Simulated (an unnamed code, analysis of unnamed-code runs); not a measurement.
## Li6MgBr8 (Fm-3m): the host for defect calculations

Aim: the runs on the perfect crystal Li6MgBr8 (Fm-3m) that a defect calculation needs first.

Main program and level: unnamed code; plane-wave PAW DFT, LDA; relaxation of the host's cell and atoms, in the first sound run; inputs show where later runs differ.

### Step 1. Starting point

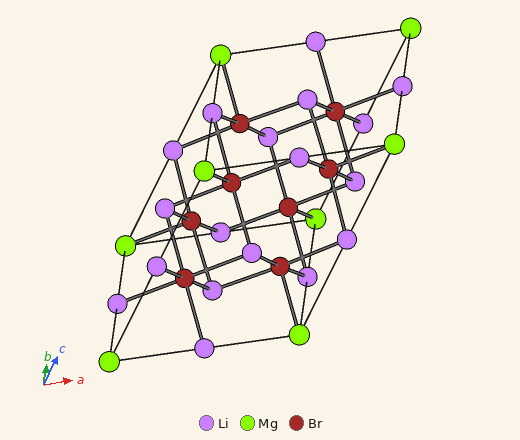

The cell as given, from a free direction (lithium purple, magnesium green, bromine red). Bonds to atoms that aren't drawn are left out. Some periodic images of atoms are drawn too.

### Step 2. Host cell relaxation

Lattice and positions are set free, within the symmetry that the program keeps.

The input, cell/input.yaml:

```yaml
crystal:
  lattice:
    - [0.0, 5.4592146, 5.4592146]
    - [5.4592146, 0.0, 5.4592146]
    - [5.4592146, 5.4592146, 0.0]
  atoms:
    - { symbol: Li, position: [0.0, 0.5, 0.0] }
    - { symbol: Li, position: [0.5, 0.0, 0.0] }
    - { symbol: Li, position: [0.0, 0.5, 0.5] }
    - { symbol: Li, position: [0.5, 0.0, 0.5] }
    - { symbol: Li, position: [0.0, 0.0, 0.5] }
    - { symbol: Li, position: [0.5, 0.5, 0.0] }
    - { symbol: Mg, position: [0.0, 0.0, 0.0] }
    - { symbol: Br, position: [0.25, 0.25, 0.25] }
    - { symbol: Br, position: [0.75, 0.75, 0.75] }
    - { symbol: Br, position: [0.2444729, 0.7555271, 0.2444729] }
    - { symbol: Br, position: [0.2444729, 0.7555271, 0.7555271] }
    - { symbol: Br, position: [0.7555271, 0.2444729, 0.2444729] }
    - { symbol: Br, position: [0.7555271, 0.7555271, 0.2444729] }
    - { symbol: Br, position: [0.2444729, 0.2444729, 0.7555271] }
    - { symbol: Br, position: [0.7555271, 0.2444729, 0.7555271] }
basis:
  ecutwfc: 420
  xc_grid: 2
hamiltonian:
  xc: lda
kpoints:
  mp_grid: { grid: [5, 5, 5] }
scf:
  occupations: { method: fixed }
  max_iter: 100
relax:
  f_tol: 0.005
  max_steps: 60
  cell: {}
output:
  forces: true
  stress: true
checkpoint:
  write: "../cell.run"
  compress: false
  write_wavefunctions: false
  write_every: 100000
```

Started as:

```sh
$ dft run input.yaml --threads 4 --pin off --max-ram 7536MiB --backend cpu --events-out ev --progress --plain --runs-dir out
```

Numbers of over 12 decimals in the logs are rounded to 6 here.

Log:

```text
[... repeated set-up lines and file paths are left out, and long positions are rounded to six places ...]
Engine: dft, x86_64-unknown-linux-gnu
Pseudopotentials: kind: paw
Pseudopotential: Li, paw, valence charge 3, recommended cutoff 420 eV (normal), Li.paw
Pseudopotential: Mg, paw, valence charge 10, recommended cutoff 420 eV (normal), Mg.paw
Pseudopotential: Br, paw, valence charge 7, recommended cutoff 420 eV (normal), Br.paw
Functional definition: SPW92
  exchange = slater_x
  correlation = pw_c
Crystal: 15 atoms, lattice volume = 325.402 Å³
Basis set: ecut = 420 eV, 6375 PW (Γ), exchange–correlation on 108×108×108 points (8 copies of the dense FFT grid, shifted against one another)
Bands: 57, of which v1, the nominal top of the filled ones, is band 42 counted from 1 (41 counted from 0)
Symmetry: 48 space group operations
Space group: Fm-3m (ITA 225), of the structure as read, at distance tolerance 6.9e-5 Å
k-points: 10 of 125
Non-local potential: Li, projectors of the file, l = 0: 3, l = 1: 2, l = 2: 1
Non-local potential: Mg, projectors of the file, l = 0: 3, l = 1: 2, l = 2: 1
Non-local potential: Br, projectors of the file, l = 0: 2, l = 1: 2, l = 2: 2
PAW form: soft (Blöchl's): semilocal exchange-correlation on the pseudo side does not see the compensation charge
PAW frozen core: Mg, regenerated for the run's functional, and the local potential with it (the file was generated under x = pbe(κ = 0.804, μ = 0.219515), c = pbe(β = 0.066725))
PAW frozen core: Br, regenerated for the run's functional, and the local potential with it (the file was generated under x = pbe(κ = 0.804, μ = 0.219515), c = pbe(β = 0.066725))
PAW one-centre angular grid: Li, 110 points (default); XC on 64 Gauss nodes
PAW one-centre angular grid: Mg, 110 points (default); XC on 64 Gauss nodes
PAW one-centre angular grid: Br, 110 points (default); XC on 64 Gauss nodes
Initial density: superposition of atomic densities (neutral atoms: chi_scale 0, normalization atom), corrected by the library's trained network
Initial wavefunctions: pseudopotential atomic-orbital guess
Functional: x = slater, c = lda
SCF iter   1: F=—  HF=-24685.781143 eV  |F-HF|=—  |Δ(HF+E_count)|=         —  Δρ=4.86e-3  dr2=3.47e-2  ethr=1.77e-3  ⟨swp⟩=5.8  Hψ=2088  notcnv=0  defer=109
preconditioner: auto → Resta (q_TF=auto, 2.177 Å⁻¹)  ε∞=3.0  [insulator: Δε(μ)=4.450 eV  Ē_g=11.715 eV  n_scr=58 (ndim 8)  ℏωp=16.5 eV  f_vac=0.009  ε∞_Penn≈3.0]
SCF iter   2: F=—  HF=-24685.756471 eV  |F-HF|=—  |Δ(HF+E_count)|=   2.47e-2  Δρ=2.44e-3  dr2=1.23e-2  ethr=4.13e-5  ⟨swp⟩=3.0  Hψ=1106  notcnv=0  defer=129
SCF iter   3: F=—  HF=-24685.750306 eV  |F-HF|=—  |Δ(HF+E_count)|=   6.17e-3  Δρ=4.81e-4  dr2=7.13e-4  ethr=1.46e-5  ⟨swp⟩=2.0  Hψ=928  notcnv=0  defer=60
automatic band count: iteration 3 solves 50 bands in place of 57: the levels show a gap, and the empty bands left out lie too high to hold charge; the band table lists the bands solved (type scf.n_extra_bands for more)
SCF iter   4: F=—  HF=-24685.750201 eV  |F-HF|=—  |Δ(HF+E_count)|=   1.05e-4  Δρ=1.39e-4  dr2=6.20e-5  ethr=8.49e-7  ⟨swp⟩=2.1  Hψ=717  notcnv=0  defer=52
SCF iter   5: F=—  HF=-24685.750130 eV  |F-HF|=—  |Δ(HF+E_count)|=   7.08e-5  Δρ=1.84e-5  dr2=1.24e-6  ethr=7.39e-8  ⟨swp⟩=2.1  Hψ=897  notcnv=0  defer=32
SCF iter   6: F=-24685.750130 eV  HF=-24685.750130 eV  |F-HF|=1.53e-8  |Δ(HF+E_count)|=   1.52e-7  Δρ=4.73e-6  dr2=8.07e-8  ethr=1.19e-10  ⟨swp⟩=5.0  Hψ=1945  notcnv=0
SCF 1 converged in 6 iterations: F = -24685.750130 eV  dr2 = 8.07e-8
  greatest PAW one-centre occupation: 1.000 electrons in one spin orbital (limit 2), on the Mg atom at site 6 (counted from 0), in its partial waves of l = 0
relax step   1: F+E_penalty+E_count = -24685.75013007 eV  Δ(F+E_penalty+E_count) = +0.000e0 eV  max|allowed force component| = 1.053e-1 eV/Å  Δτ_max = 0.0000 Å  P = -2.138 GPa  Ω = 325.402 Å³  (6 SCF iters, dr2 threshold 1.00e-7 eV, accepted)
[... the SCF cycles and remarks between the steps are left out from here to the last step ...]
relax step   2: F+E_penalty+E_count = -24685.90112993 eV  Δ(F+E_penalty+E_count) = -1.510e-1 eV  max|allowed force component| = 7.745e-3 eV/Å  Δτ_max = 0.0445 Å  P = +0.885 GPa  Ω = 292.370 Å³  energy of the carried Pulay correction = +5.040e-3 eV  (6 SCF iters, dr2 threshold 1.50e-6 eV, accepted)
relax step   3: F+E_penalty+E_count = -24685.92087782 eV  Δ(F+E_penalty+E_count) = -1.975e-2 eV  max|allowed force component| = 3.605e-2 eV/Å  Δτ_max = 0.0258 Å  P = -0.086 GPa  Ω = 302.204 Å³  energy of the carried Pulay correction = +3.484e-3 eV  (6 SCF iters, dr2 threshold 1.50e-6 eV, accepted)
relax step   4: F+E_penalty+E_count = -24685.92208624 eV  Δ(F+E_penalty+E_count) = -1.208e-3 eV  max|allowed force component| = 2.556e-2 eV/Å  Δτ_max = 0.0128 Å  P = -0.072 GPa  Ω = 300.946 Å³  energy of the carried Pulay correction = +3.681e-3 eV  (5 SCF iters, dr2 threshold 8.12e-8 eV, accepted)
relax step   5: F+E_penalty+E_count = -24685.92247514 eV  Δ(F+E_penalty+E_count) = -3.889e-4 eV  max|allowed force component| = 2.738e-4 eV/Å  Δτ_max = 0.0038 Å  P = -0.001 GPa  Ω = 300.682 Å³  energy of the carried Pulay correction = +3.722e-3 eV  (4 SCF iters, dr2 threshold 4.08e-8 eV, accepted)
Initial wavefunctions: pseudopotential atomic-orbital guess (no wavefunctions were taken with the density)
iter 1 solved again at ethr=8.13e-7 eV; its pass at ethr=3.10e-3 eV (dr2=6.83e-4 eV) is discarded
SCF iter   1: F=—  HF=-24685.918631 eV  |F-HF|=—  |Δ(HF+E_count)|=         —  Δρ=7.64e-5  dr2=2.40e-6  ethr=8.13e-7  ⟨swp⟩=4.1  Hψ=3503  notcnv=0  defer=130
SCF iter   2: F=—  HF=-24685.918559 eV  |F-HF|=—  |Δ(HF+E_count)|=   7.24e-5  Δρ=3.92e-5  dr2=6.58e-7  ethr=2.86e-9  ⟨swp⟩=3.0  Hψ=1083  notcnv=0  defer=129
SCF iter   3: F=—  HF=-24685.918559 eV  |F-HF|=—  |Δ(HF+E_count)|=   4.33e-7  Δρ=3.78e-6  dr2=4.68e-8  ethr=7.83e-10  ⟨swp⟩=3.0  Hψ=933  notcnv=0  defer=129
SCF iter   4: F=—  HF=-24685.918559 eV  |F-HF|=—  |Δ(HF+E_count)|=   1.24e-8  Δρ=1.27e-6  dr2=4.93e-9  ethr=5.57e-11  ⟨swp⟩=2.0  Hψ=727  notcnv=0  defer=129
SCF iter   5: F=-24685.918559 eV  HF=-24685.918559 eV  |F-HF|=1.46e-11  |Δ(HF+E_count)|=   1.60e-9  Δρ=1.10e-7  dr2=6.14e-11  ethr=1.00e-12  ⟨swp⟩=4.0  Hψ=2467  notcnv=0
SCF 6 converged in 5 iterations: F = -24685.918559 eV  dr2 = 6.14e-11
relax step   6: F+E_penalty+E_count = -24685.91855943 eV  Δ(F+E_penalty+E_count) = +3.916e-3 eV  max|allowed force component| = 1.646e-4 eV/Å  Δτ_max = 0.0000 Å  P = +0.001 GPa  Ω = 300.682 Å³  stress off target by 5.80e-4 GPa  SCF on the basis re-selected at this cell (its energy is not comparable with the rows above)  (5 SCF iters)
basis re-selected at this cell: Δ(F+E_penalty+E_count) = +3.916e-3 eV, ΔP = +0.002 GPa vs the last step (what re-selecting the basis moved, of the pressure what is left beyond the Pulay correction that the steps carried, after the strain that the cell walked [...]
SCF converged after 5 iterations
Free energy (F): -24685.918559 eV
Harris-Foulkes:  -24685.918559 eV  (|F-HF|=1.46e-11)
Internal energy: -24685.918559 eV  (E = F + TS)
E sigma→0 (E₀):  -24685.918559 eV
Fermi energy:    2.801028 eV
--- Per-component energies (eV) ---
  E_band       = -964.221411
  E_kinetic    = 1289.852040
  E_local      = -4151.782807  (includes V_loc(G=0)·N_el)
  E_nonlocal   = 474.018283
  E_hartree    = 1295.064862
  E_xc         = -2191.872344
  E_vxc        = -971.349226  (∫ρ·V_xc dr)
  E_paw        = -17668.016732  (= ΣΔE_a)
  E_vpaw       = -195.089389  (= ΣTr[D̂ρ^β])
  E_aug_tail   = 0.000098  (compensation charges beyond the density's cutoff)
  E_ewald      = -3734.984529
  E_core_change = 1.802570  (= ΣΔE_core)
  E_smearing   = -0.000000  (= −TS)
  E_closure    = 0.000000  (closes the sum)
  Σ components = -24685.918559   (vs F -24685.918559, Δ=0.00e0)
--- Forces (eV/Å), atoms counted from 1 ---
  atom   1  Li     0.00000000    -0.00000000    -0.00000000
  atom   2  Li     0.00000000    -0.00000000     0.00000000
  atom   3  Li     0.00000000    -0.00000000    -0.00000000
  atom   4  Li     0.00000000     0.00000000    -0.00000000
  atom   5  Li     0.00000000    -0.00000000     0.00000000
  atom   6  Li     0.00000000    -0.00000000     0.00000000
  atom   7  Mg     0.00000000     0.00000000     0.00000000
  atom   8  Br     0.00000000     0.00000000     0.00000000
  atom   9  Br    -0.00000000    -0.00000000    -0.00000000
  atom  10  Br    -0.00000000    -0.00016460    -0.00000000
  atom  11  Br     0.00016460    -0.00000000    -0.00000000
  atom  12  Br    -0.00016460     0.00000000     0.00000000
  atom  13  Br    -0.00000000     0.00000000     0.00016460
  atom  14  Br     0.00000000    -0.00000000    -0.00016460
  atom  15  Br     0.00000000     0.00016460     0.00000000
  max |Σ_I F_I| component: 4.35e-18 eV/Å
--- Stress (GPa, compression-positive) ---
        0.000580      -0.000000      -0.000000
       -0.000000       0.000580      -0.000000
       -0.000000      -0.000000       0.000580
  P = ⅓ Tr σ = 0.0006 GPa (0.006 kbar)
--- Relaxed structure (5 steps of the walk, 5 accepted, 1 SCFs on fresh bases) ---
  F+E_penalty+E_count = -24685.91855943 eV   max|allowed force component| = 1.646e-4 eV/Å   (the final SCF, on the basis selected at the relaxed cell)
  cell:  # Å, volume = 300.6824 Å³
    - [0, 5.317318, 5.317318]
    - [5.317318, 0, 5.317318]
    - [5.317318, 5.317318, 0]
  atoms:
    - { symbol: Li, position: [0.0, 0.5, 0.0] }
    - { symbol: Li, position: [0.5, 0.0, 0.0] }
    - { symbol: Li, position: [0.0, 0.5, 0.5] }
    - { symbol: Li, position: [0.5, 0.0, 0.5] }
    - { symbol: Li, position: [0, 0, 0.5] }
    - { symbol: Li, position: [0.5, 0.5, 0.0] }
    - { symbol: Mg, position: [-1.1651223136105182e-19, 0, 2.3832047323851387e-19] }
    - { symbol: Br, position: [0.25, 0.25, 0.25] }
    - { symbol: Br, position: [0.750000, 0.750000, 0.750000] }
    - { symbol: Br, position: [0.247007, 0.752993, 0.247007] }
    - { symbol: Br, position: [0.247007, 0.752993, 0.752993] }
    - { symbol: Br, position: [0.752993, 0.247007, 0.247007] }
    - { symbol: Br, position: [0.752993, 0.752993, 0.247007] }
    - { symbol: Br, position: [0.247007, 0.247007, 0.752993] }
    - { symbol: Br, position: [0.752993, 0.247007, 0.752993] }
```

The job ended after 13 s (4 threads of Intel Xeon Platinum 8488C (Sapphire Rapids), shared host; peak memory 0.89 GiB; 49 s of CPU time).

The steps of the relaxation:

| step | energy less that of the first step (eV) | largest force component (eV/Å) | pressure (GPa) | volume (Å³) |
| --- | --- | --- | --- | --- |
| 1 | 0.0000 | 0.1053 | -2.14 | 325.40 |
| 2 | -0.1510 | 0.0077 | 0.88 | 292.37 |
| 3 | -0.1707 | 0.0361 | -0.09 | 302.20 |
| 4 | -0.1720 | 0.0256 | -0.07 | 300.95 |
| 5 | -0.1723 | 0.0003 | 0.00 | 300.68 |
| 6* | -0.1684 | 0.0002 | 0.00 | 300.68 |

Relaxation steps marked * repeat the geometry before them on a plane-wave basis chosen anew for their cell, so energy and pressure can jump there.

The run keeps the 48 symmetry operations that it works with, so distortions that break them were not tested.

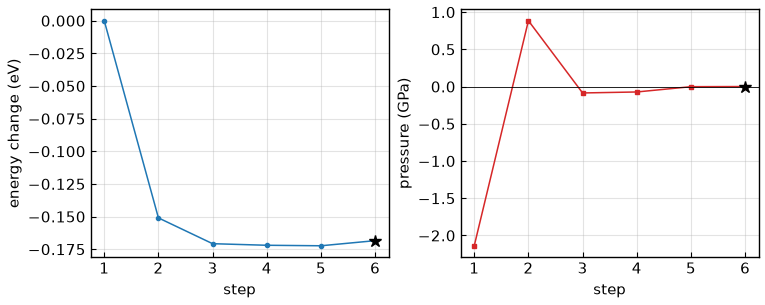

Energy and pressure along the relaxation. Stars mark steps on a basis chosen anew.

| conventional cell, symmetrised | before | after | change |
| --- | --- | --- | --- |
| a (Å) | 10.918 | 10.635 | -2.6 % |
| b (Å) | 10.918 | 10.635 | -2.6 % |
| c (Å) | 10.918 | 10.635 | -2.6 % |
| volume (Å³/atom) | 21.69 | 20.05 | -7.6 % |

The atoms that moved most (Å, as changes of fractional coordinates times the final cell):

| atom | dx | dy | dz | length |
| --- | --- | --- | --- | --- |
| Br14 | 0.000 | 0.000 | 0.027 | 0.027 |
| Br11 | -0.027 | 0.000 | 0.000 | 0.027 |
| Br13 | 0.000 | 0.000 | -0.027 | 0.027 |
| Br12 | 0.027 | 0.000 | 0.000 | 0.027 |
| Br10 | 0.000 | 0.027 | 0.000 | 0.027 |
| Br15 | 0.000 | -0.027 | 0.000 | 0.027 |

Numbers from this step:

```
pressure : 5.80e-4 GPa
```

The relaxation ends with a largest force component of 1.6e-4 eV/Å and a pressure of 0.00 GPa.

### Step 3. Primitive cell on a dense mesh

A dense mesh gives the host's converged energy, against which the supercell's sampling is tested.

This step: plane-wave PAW DFT, LDA; single point of the host's primitive cell on a dense mesh (unnamed code).

The input, dense/input.yaml:

```yaml
crystal:
  lattice:
    - [0.0, 5.3173183567, 5.3173183567]
    - [5.3173183567, 0.0, 5.3173183567]
    - [5.3173183567, 5.3173183567, 0.0]
  atoms:
    - { symbol: Li, position: [0.0, 0.5, 0.0] }
    - { symbol: Li, position: [0.5, 0.0, 0.0] }
    - { symbol: Li, position: [0.0, 0.5, 0.5] }
    - { symbol: Li, position: [0.5, 0.0, 0.5] }
    - { symbol: Li, position: [0.0, 0.0, 0.5] }
    - { symbol: Li, position: [0.5, 0.5, 0.0] }
    - { symbol: Mg, position: [0.0, 0.0, 0.0] }
    - { symbol: Br, position: [0.25, 0.25, 0.25] }
    - { symbol: Br, position: [0.75, 0.75, 0.75] }
    - { symbol: Br, position: [0.2470068968, 0.7529931032, 0.2470068968] }
    - { symbol: Br, position: [0.2470068968, 0.7529931032, 0.7529931032] }
    - { symbol: Br, position: [0.7529931032, 0.2470068968, 0.2470068968] }
    - { symbol: Br, position: [0.7529931032, 0.7529931032, 0.2470068968] }
    - { symbol: Br, position: [0.2470068968, 0.2470068968, 0.7529931032] }
    - { symbol: Br, position: [0.7529931032, 0.2470068968, 0.7529931032] }
basis:
  ecutwfc: 420
  xc_grid: 2
hamiltonian:
  xc: lda
kpoints:
  mp_grid: { grid: [5, 5, 5] }
scf:
  occupations: { method: fermi_dirac, width: 0.01 }
  max_iter: 80
```

Log:

```text
[...]
Crystal: 15 atoms, lattice volume = 300.682 Å³
Basis set: ecut = 420 eV, 5961 PW (Γ), exchange–correlation on 108×108×108 points (8 copies of the dense FFT grid, shifted against one another)
Bands: 57, of which v1, the nominal top of the filled ones, is band 42 counted from 1 (41 counted from 0)
Symmetry: 48 space group operations
[...]
k-points: 10 of 125
[...]
SCF iter   1: F=—  HF=-24685.948419 eV  |F-HF|=—  |Δ(HF+E_count)|=         —  Δρ=5.09e-3  dr2=3.28e-2  ethr=1.77e-3  ⟨swp⟩=10.1  Hψ=3133  notcnv=0  defer=30
[...]
SCF iter   6: F=-24685.918559 eV  HF=-24685.918559 eV  |F-HF|=1.16e-8  |Δ(HF+E_count)|=   6.96e-8  Δρ=4.93e-6  dr2=8.48e-8  ethr=3.58e-10  ⟨swp⟩=3.0  Hψ=1159  notcnv=0
SCF 1 converged in 6 iterations: F = -24685.918559 eV  dr2 = 8.48e-8
[...]
SCF converged after 6 iterations
Free energy (F): -24685.918559 eV
[...]
Internal energy: -24685.918559 eV  (E = F + TS)
E sigma→0 (E₀):  -24685.918559 eV
Fermi energy:    5.139821 eV
[...]
```

The job ended after 1.9 s (4 threads; peak memory 0.82 GiB).

[end of part 1 of 3]

[Logs are printed without paths, hosts, clocks, repeated set-up lines and the standing remarks that a program may print on its own settings, such as how far it seeks lower states.]

[Hosts, paths, dates, database ids (printed as entryN), source tags and the programs' standing remarks are cut or masked in the printed files.]

[Runs of the host that timed out are not shown.]

[For some hosts the program warned that the k-mesh of the response run may be too coarse for force constants and the static dielectric constant; such warnings are not always shown.]
